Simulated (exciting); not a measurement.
Consider CaF2 (Fluorite), space group Fm-3m.

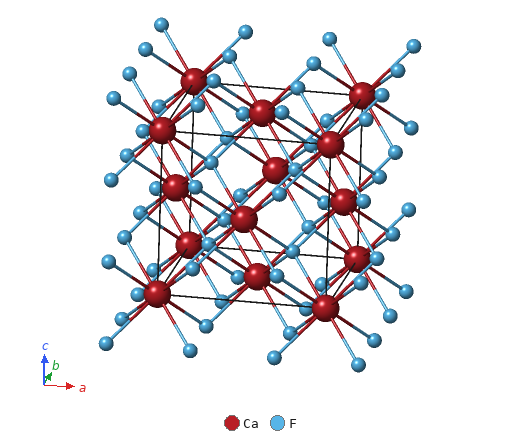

The structure (calcium red, fluorine blue). Some periodic images of atoms are drawn too.

```
Ca F
1.0
     0.00000    2.73100    2.73100
     2.73100    0.00000    2.73100
     2.73100    2.73100    0.00000
Ca F
1 2
Direct
  0.00000 0.00000 0.00000
  0.75000 0.75000 0.75000
  0.25000 0.25000 0.25000
```

Absorber: atom 1, with 8 F at 2.37 Å (cubic, site symmetry m-3m). Method: exciting, all-electron LAPW+lo, PBEsol, spinor conduction states, exchange and screened direct term (singlet BSE), 2×2×2 shifted k points, 26 conduction spinor bands, |G+q| up to 4.5 bohr⁻¹ (5.4 in the exchange term), full RPA screening with nempty = 43, Lorentzian half width 0.25 eV.

**Question.** What does the Ca L₂,₃ spectrum look like, and is there a bound core exciton?

Bound core exciton? Yes on this mesh: the first bright state (over 5 % of the brightest) lies at -7.17 eV from the Kohn–Sham onset and at -8.23 eV from the lowest bare transition of its own mesh; weaker or dark states reach down to -7.60 eV. Maxima (height): -7.2 eV (0.12), -5.6 eV (0.85), -3.4 eV (0.23) and -2.2 eV (1.00).

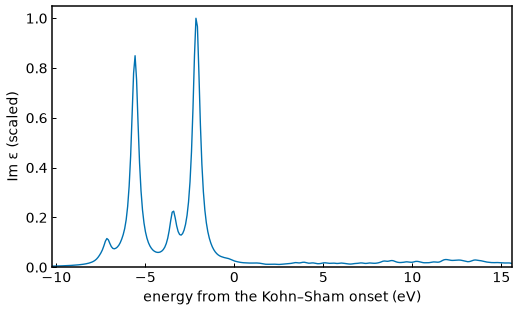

Energy from the Kohn–Sham onset, core level to the lowest empty state found on the meshes used; Im ε in relative units.

Binding energies aren't converged on 8 k points, and the weak maxima beyond the white lines are largely noise of the mesh. The multiplet shape isn't converged in the kernel cutoffs, and the cutoff of the direct term wasn't varied. Measured L₃ and L₂ lines of such d⁰ ions are about equally strong. The zero comes from the unshifted 4×4×4 ground-state mesh; it is exact only where the band minimum lies on that mesh. The structure is a published determination, not relaxed.

Wall times in the study that this comes from, which may hold more runs than are used here (exciting, PBEsol, LAPW, spin-orbit, CaF2, 3 atoms), all on 4 MPI ranks of Arm Neoverse V1, shared host:

| run | k-mesh | empty bands | runs | wall time |
| --- | --- | --- | --- | --- |
| SCF | 4×4×4 | – | 2 | 40 to 42 s each |
| core-level BSE | 2×2×2 | 26 | 1 | 46 min |

Each time is that of one step. Some steps read the files of earlier runs, which need not all be listed here.

[Banner, clock and machine lines of the logs are left out without a mark of their own.]

[Logs are printed without paths, hosts, clocks, repeated set-up lines and the standing remarks that a program may print on its own settings, such as how far it seeks lower states.]

[Hosts, paths, dates, database ids (printed as entryN), source tags and the programs' standing remarks are cut or masked in the printed files.]
